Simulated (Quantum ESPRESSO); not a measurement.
Band-structure run, with input and output: Be

Be (2 atoms in the cell), computed with Kohn-Sham DFT of a periodic cell, PBEsol, PseudoDojo 0.4.1 SR PBEsol standard, no spin polarisation (Quantum ESPRESSO 7.5).

The structure derives from an entry of the Crystallography Open Database.

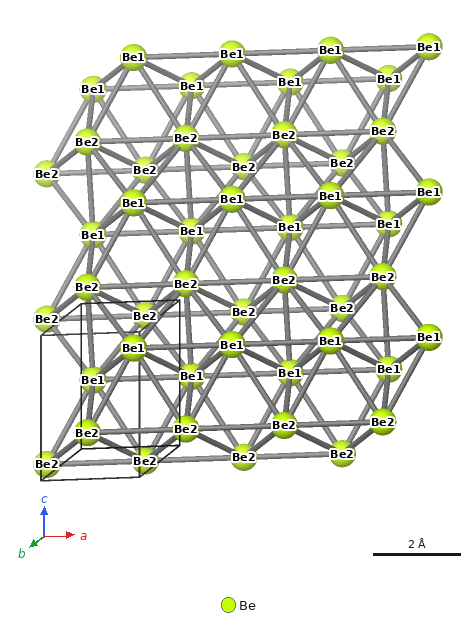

*The structure (ball-and-stick view of the cell of the calculation, repeated 4 × 2 × 3, seen at an oblique angle; atoms are numbered from 1 in the order of the input). An atom can appear more than once, as a periodic image.*

## The input
```
&CONTROL
  calculation = 'scf'
  prefix = 'pwscf'
  outdir = './tmp'
  pseudo_dir = './pseudo'
  tprnfor = .true.
  tstress = .true.
  disk_io = 'low'
/
&SYSTEM
  ibrav = 0
  celldm(1) = 8
  nat = 2
  ntyp = 1
  ecutwfc = 88
  nbnd = 9
  occupations = 'smearing'
  smearing = 'fd'
  degauss = 0.00367493
/
&ELECTRONS
  conv_thr = 4d-10
  electron_maxstep = 120
  mixing_beta = 0.5
/
ATOMIC_SPECIES
Be     9.0122 Be.upf
CELL_PARAMETERS alat
  0.5398238890759   0.0000000000000   0.0000000000000
 -0.2699119445380   0.4675012015169   0.0000000000000
  0.0000000000000   0.0000000000000   0.8466445469855
ATOMIC_POSITIONS crystal
Be     0.6666666667    0.3333333333    0.7500000000
Be     0.3333333333    0.6666666667    0.2500000000
K_POINTS automatic
13 13 8 0 0 0
```

## File bands.in
```
&CONTROL
  calculation = 'bands'
  prefix = 'pwscf'
  outdir = './tmp'
  pseudo_dir = './pseudo'
  disk_io = 'low'
  verbosity = 'high'
/
&SYSTEM
  ibrav = 0
  celldm(1) = 8
  nat = 2
  ntyp = 1
  ecutwfc = 88
  nbnd = 9
  occupations = 'smearing'
  smearing = 'fd'
  degauss = 0.00367493
/
&ELECTRONS
  conv_thr = 1d-08
  electron_maxstep = 120
  mixing_beta = 0.5
  diago_full_acc = .true.
  startingwfc = 'random'
/
ATOMIC_SPECIES
Be     9.0122 Be.upf
CELL_PARAMETERS alat
  0.5398238890759   0.0000000000000   0.0000000000000
 -0.2699119445380   0.4675012015169   0.0000000000000
  0.0000000000000   0.0000000000000   0.8466445469855
ATOMIC_POSITIONS crystal
Be     0.6666666667    0.3333333333    0.7500000000
Be     0.3333333333    0.6666666667    0.2500000000
K_POINTS crystal
60
 0.0000000000  0.0000000000  0.0000000000 1
 0.0714285714  0.0000000000  0.0000000000 1
 0.1428571429  0.0000000000  0.0000000000 1
 0.2142857143  0.0000000000  0.0000000000 1
 0.2857142857  0.0000000000  0.0000000000 1
 0.3571428571  0.0000000000  0.0000000000 1
 0.4285714286  0.0000000000  0.0000000000 1
 0.5000000000  0.0000000000  0.0000000000 1
 0.4583333333  0.0833333333  0.0000000000 1
 0.4166666667  0.1666666667  0.0000000000 1
 0.3750000000  0.2500000000  0.0000000000 1
 0.3333333333  0.3333333333  0.0000000000 1
 0.2962962963  0.2962962963  0.0000000000 1
 0.2592592593  0.2592592593  0.0000000000 1
 0.2222222222  0.2222222222  0.0000000000 1
 0.1851851852  0.1851851852  0.0000000000 1
 0.1481481481  0.1481481481  0.0000000000 1
 0.1111111111  0.1111111111  0.0000000000 1
 0.0740740741  0.0740740741  0.0000000000 1
 0.0370370370  0.0370370370  0.0000000000 1
 0.0000000000  0.0000000000  0.0000000000 1
 0.0000000000  0.0000000000  0.1250000000 1
 0.0000000000  0.0000000000  0.2500000000 1
 0.0000000000  0.0000000000  0.3750000000 1
 0.0000000000  0.0000000000  0.5000000000 1
 0.0625000000  0.0000000000  0.5000000000 1
 0.1250000000  0.0000000000  0.5000000000 1
 0.1875000000  0.0000000000  0.5000000000 1
 0.2500000000  0.0000000000  0.5000000000 1
 0.3125000000  0.0000000000  0.5000000000 1
 0.3750000000  0.0000000000  0.5000000000 1
 0.4375000000  0.0000000000  0.5000000000 1
 0.5000000000  0.0000000000  0.5000000000 1
 0.4666666667  0.0666666667  0.5000000000 1
 0.4333333333  0.1333333333  0.5000000000 1
 0.4000000000  0.2000000000  0.5000000000 1
 0.3666666667  0.2666666667  0.5000000000 1
 0.3333333333  0.3333333333  0.5000000000 1
 0.3030303030  0.3030303030  0.5000000000 1
 0.2727272727  0.2727272727  0.5000000000 1
 0.2424242424  0.2424242424  0.5000000000 1
 0.2121212121  0.2121212121  0.5000000000 1
 0.1818181818  0.1818181818  0.5000000000 1
 0.1515151515  0.1515151515  0.5000000000 1
 0.1212121212  0.1212121212  0.5000000000 1
 0.0909090909  0.0909090909  0.5000000000 1
 0.0606060606  0.0606060606  0.5000000000 1
 0.0303030303  0.0303030303  0.5000000000 1
 0.0000000000  0.0000000000  0.5000000000 1
 0.5000000000  0.0000000000  0.5000000000 1
 0.5000000000  0.0000000000  0.4000000000 1
 0.5000000000  0.0000000000  0.3000000000 1
 0.5000000000  0.0000000000  0.2000000000 1
 0.5000000000  0.0000000000  0.1000000000 1
 0.5000000000  0.0000000000  0.0000000000 1
 0.3333333333  0.3333333333  0.0000000000 1
 0.3333333333  0.3333333333  0.1250000000 1
 0.3333333333  0.3333333333  0.2500000000 1
 0.3333333333  0.3333333333  0.3750000000 1
 0.3333333333  0.3333333333  0.5000000000 1
```

Hardware: 1 thread of Arm Neoverse V1, 24 GiB of memory available, shared host.

Launched with:
```bash
OMP_NUM_THREADS=1 pw.x -in pw.in > pw.out
OMP_NUM_THREADS=1 pw.x -in bands.in > bands.out
```

## The program's output
```
This program is part of the open-source Quantum ESPRESSO suite
     for quantum simulation of materials; please cite
         "P. Giannozzi et al., J. Phys.:Condens. Matter 21 395502 (2009);
         "P. Giannozzi et al., J. Phys.:Condens. Matter 29 465901 (2017);
         "P. Giannozzi et al., J. Chem. Phys. 152 154105 (2020);
          URL
     in publications or presentations arising from this work. More details at

     Message from routine setup:
     using ibrav=0 with symmetry is DISCOURAGED, use correct ibrav instead

     G-vector sticks info
     --------------------
     sticks:   dense  smooth     PW     G-vecs:    dense   smooth      PW
     Sum         451     451    139                12179    12179    2069

     Using Slab Decomposition

     bravais-lattice index     =            0
     lattice parameter (alat)  =       8.0000  a.u.
     unit-cell volume          =     109.3971 (a.u.)^3
     number of atoms/cell      =            2
     number of atomic types    =            1
     number of electrons       =         8.00
     number of Kohn-Sham states=            9
     kinetic-energy cutoff     =      88.0000  Ry
     charge density cutoff     =     352.0000  Ry
     scf convergence threshold =      4.0E-10
     mixing beta               =       0.5000
     number of iterations used =            8  plain     mixing
     Exchange-correlation= PBESOL
                           (   1   4  10   8   0   0   0)

     celldm(1)=   8.000000  celldm(2)=   0.000000  celldm(3)=   0.000000
     celldm(4)=   0.000000  celldm(5)=   0.000000  celldm(6)=   0.000000

     crystal axes: (cart. coord. in units of alat)
               a(1) = (   0.539824   0.000000   0.000000 )
               a(2) = (  -0.269912   0.467501   0.000000 )
               a(3) = (   0.000000   0.000000   0.846645 )

     reciprocal axes: (cart. coord. in units 2 pi/alat)
               b(1) = (  1.852456  1.069516 -0.000000 )
               b(2) = (  0.000000  2.139032  0.000000 )
               b(3) = (  0.000000 -0.000000  1.181133 )

     PseudoPot. # 1 for Be read from file:
     Be.upf
     Pseudo is Norm-conserving, Zval =  4.0
     Generated using ONCVPSP code by D. R. Hamann
     Using radial grid of 1358 points,  4 beta functions with:
                l(1) =   0
                l(2) =   0
                l(3) =   1
                l(4) =   1

     atomic species   valence    mass     pseudopotential
     Be                4.00     9.01220     Be( 1.00)

     24 Sym. Ops., with inversion, found (12 have fractional translation)

   Cartesian axes

     site n.     atom                  positions (alat units)
         1        Be     tau(   1) = (   0.2699119   0.1558337   0.6349834  )
         2        Be     tau(   2) = (  -0.0000000   0.3116675   0.2116611  )

     number of k points=   105  Fermi-Dirac smearing, width (Ry)=  0.0037

     Number of k-points >= 100: set verbosity='high' to print them.

     Dense  grid:    12179 G-vectors     FFT dimensions: (  25,  25,  48)

     Initial potential from superposition of free atoms

     starting charge       7.9996, renormalised to       8.0000
     Starting wfcs are    4 randomized atomic wfcs +    5 random wfcs

     Self-consistent Calculation

     iteration #  1     ecut=    88.00 Ry     beta= 0.50
     Davidson diagonalization with overlap
     ethr =  1.00E-02,  avg # of iterations =  6.2

     Threshold (ethr) on eigenvalues was too large:
     Diagonalizing with lowered threshold

     Davidson diagonalization with overlap
     ethr =  3.85E-05,  avg # of iterations =  3.8

     total energy              =     -55.53121122 Ry
     estimated scf accuracy    <       0.00306256 Ry

     iteration #  2     ecut=    88.00 Ry     beta= 0.50
     Davidson diagonalization with overlap
     ethr =  3.83E-05,  avg # of iterations =  1.0

     total energy              =     -55.53108020 Ry
     estimated scf accuracy    <       0.00065107 Ry

     iteration #  3     ecut=    88.00 Ry     beta= 0.50
     Davidson diagonalization with overlap
     ethr =  8.14E-06,  avg # of iterations =  1.3

     total energy              =     -55.53109832 Ry
     estimated scf accuracy    <       0.00000048 Ry

     iteration #  4     ecut=    88.00 Ry     beta= 0.50
     Davidson diagonalization with overlap
     ethr =  6.01E-09,  avg # of iterations =  2.3

     total energy              =     -55.53109860 Ry
     estimated scf accuracy    <          9.9E-09 Ry

     iteration #  5     ecut=    88.00 Ry     beta= 0.50
     Davidson diagonalization with overlap
     ethr =  1.24E-10,  avg # of iterations =  1.8

     End of self-consistent calculation

     Number of k-points >= 100: set verbosity='high' to print the bands.

     the Fermi energy is     8.3658 ev

!    total energy              =     -55.53109860 Ry
     estimated scf accuracy    <          3.9E-10 Ry
     smearing contrib. (-TS)   =      -0.00007918 Ry
     internal energy E=F+TS    =     -55.53101942 Ry

     The total energy is F=E-TS. E is the sum of the following terms:
     one-electron contribution =     -30.07686506 Ry
     hartree contribution      =       8.44296978 Ry
     xc contribution           =      -9.55578379 Ry
     ewald contribution        =     -24.34134036 Ry

     convergence has been achieved in   5 iterations

     Forces acting on atoms (cartesian axes, Ry/au):

     atom    1 type  1   force =     0.00000000    0.00000000    0.00000000
     atom    2 type  1   force =     0.00000000   -0.00000000    0.00000000

     Total force =     0.000000     Total SCF correction =     0.000000

     Computing stress (Cartesian axis) and pressure

          total   stress  (Ry/bohr**3)                   (kbar)     P=      -32.86
  -0.00020560  -0.00000000   0.00000000          -30.24       -0.00        0.00
  -0.00000000  -0.00020560   0.00000000           -0.00      -30.24        0.00
  -0.00000000  -0.00000000  -0.00025901           -0.00       -0.00      -38.10

=------------------------------------------------------------------------------=
   JOB DONE.
=------------------------------------------------------------------------------=
```

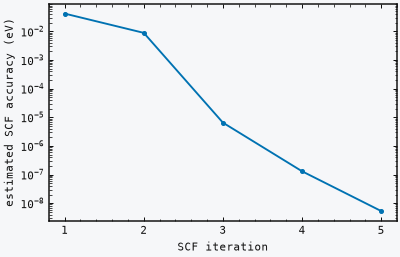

*Convergence of the self-consistent field: estimated SCF accuracy against the iteration.*

The field takes 5 iterations in all.

## Results in brief

| quantity | value |
| --- | --- |
| outcome | converged |
| space group (tolerance 0.01 Å) | P6₃/mmc (194) |
| electrons treated | 8 |
| free energy | −755.5391 eV |
| Fermi energy | 8.366 eV |
| gap on the k-point mesh | none (metallic) |
| pressure | −3.29 GPa |
| largest force (length of the vector) | under 0.001 eV/Å |
| wall time | 16 s |
| peak memory | 0.09 GiB |
